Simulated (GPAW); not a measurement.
CdWO4 (P2/c), treated twice.

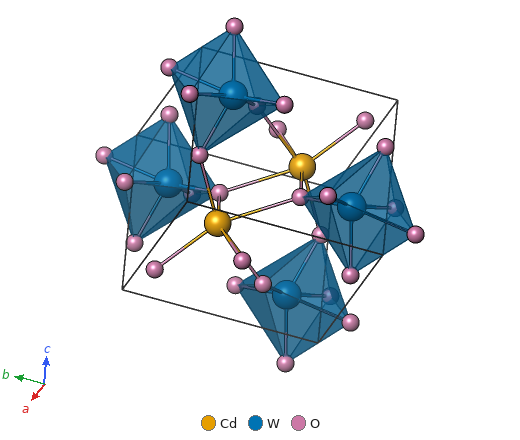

The structure (cadmium orange, tungsten blue, oxygen pink). Some periodic images of atoms are drawn too.

```xyz
12
Lattice="5.0400 0.0000 0.0000 0.0000 5.8701 0.0000 -0.1310 0.0000 5.0824" Properties=species:S:1:pos:R:3 pbc="T T T"
Cd    2.4873    4.0932    1.2706
Cd    2.4218    1.7769    3.8118
W    -0.0327    1.0481    1.2706
W    -0.0982    4.8220    3.8118
O     0.8926    0.5606    4.8303
O     3.9510    0.5606    2.7933
O     4.0164    5.3095    0.2521
O     0.9581    5.3095    2.2891
O     1.1694    2.1737    1.9511
O     3.8051    2.1737    0.5901
O     3.7396    3.6964    3.1313
O     1.1039    3.6964    4.4923
```

The cell and positions come from the Crystallography Open Database and are kept as given unless a step says otherwise. Spin-orbit coupling is left out unless a run names it.

The first (GPAW, G0W0 on LDA, PAW, 4×2×4 mesh, 235 bands, screening to 78 eV, Godby-Needs plasmon pole) moved the gap on the mesh from 2.96 eV to 4.71 eV.

**Question.** What gap does the second give (GPAW, G0W0 on LDA, extrapolated in the cutoff, PAW, 4×2×4 mesh, screening to 130 eV, Godby-Needs plasmon pole)?

4.83 eV, that is +0.13 eV from the first. 

These stock PAW sets were not made for GW; the filled d or f shell of W lies in the frozen core, which bears on start and correction.

In the G0W0, extrapolated in the cutoff run levels were corrected at 2 k points alone, so a gap called «on the mesh» is the least over those, and an edge elsewhere would be missed.

Wall times in the study that this comes from, which may hold more runs than are used here (GPAW, LDA, CdWO4, 12 atoms, cutoff 600 eV), all on 8 MPI ranks of Arm Neoverse V1, shared host:

| run | k-mesh | bands | screening cutoff | frequencies | wall time |
| --- | --- | --- | --- | --- | --- |
| SCF | 6×4×6 | – | – | – | 1.9 min |
| states at fixed density | 4×2×4 | 516 | – | – | 9.1 min |
| G0W0 | 4×2×4 | 235 | 78 eV | plasmon pole | 9.6 min |
| G0W0 | 4×2×4 | – | 130 eV | plasmon pole | 52 min |

Each time is that of one step. Some steps read the files of earlier runs, which need not all be listed here.

[Paths, hosts, dates, memory and timing lines, banners, echoed tables and standing remarks are left out of the program output.]

[Logs are printed without paths, hosts, clocks, repeated set-up lines and the standing remarks that a program may print on its own settings, such as how far it seeks lower states.]

[Runs of the session that timed out or met a known fault of the program may be left out.]

[Hosts, paths, dates, database ids (printed as entryN), source tags and the programs' standing remarks are cut or masked in the printed files.]
